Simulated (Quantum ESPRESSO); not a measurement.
# Neighbours in KNiF₃, shell by shell

KNiF₃ (space group Pm3̄m, No. 221); a = 3.952 Å. This is the relaxed structure, by PBEsol with D3(BJ) dispersion in Quantum ESPRESSO.

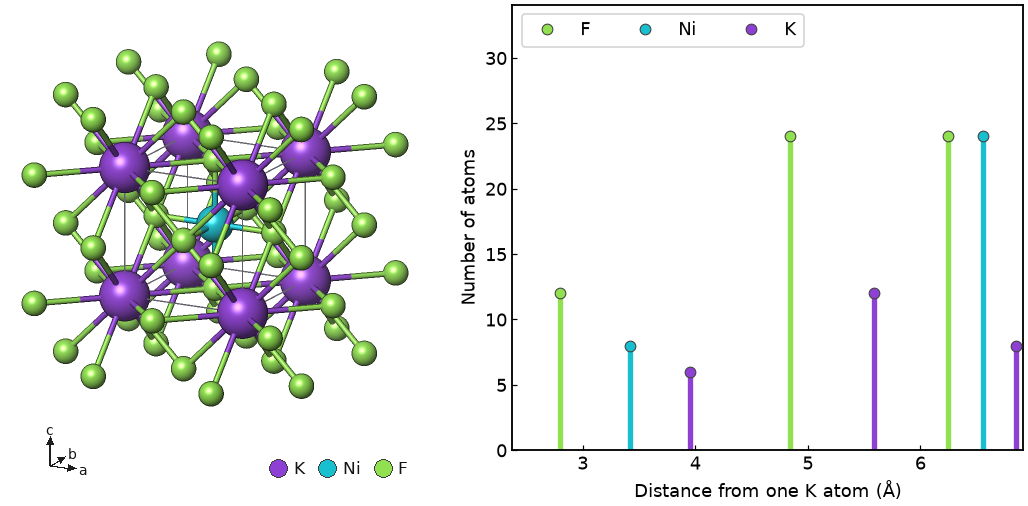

Counting outward from one K, the atoms come in shells: 12 F at 2.79 Å, 8 Ni at 3.42 Å, 6 K at 3.95 Å and 24 F at 4.84 Å. A pair distribution function has its peaks at these distances, each broadened by the atoms' motion. The nearest other K atoms lie 3.95 Å away, 1.41 times as far as the first shell.

| distance (Å) | element | atoms |
| --- | --- | --- |
| 2.794 | F | 12 |
| 3.422 | Ni | 8 |
| 3.952 | K | 6 |
| 4.840 | F | 24 |
| 5.589 | K | 12 |
| 6.249 | F | 24 |
| 6.554 | Ni | 24 |
| 6.845 | K | 8 |

Run time: 5.1 min on 4 MPI ranks of Arm Neoverse V2, shared host (Quantum ESPRESSO's pw.x, cell relaxation, PBEsol+D3(BJ), spin-polarised, KNiF3, 10 atoms, k-mesh 4×4×4, cutoff 612.3 eV).

[This study's Quantum ESPRESSO runs used version 7.5.]
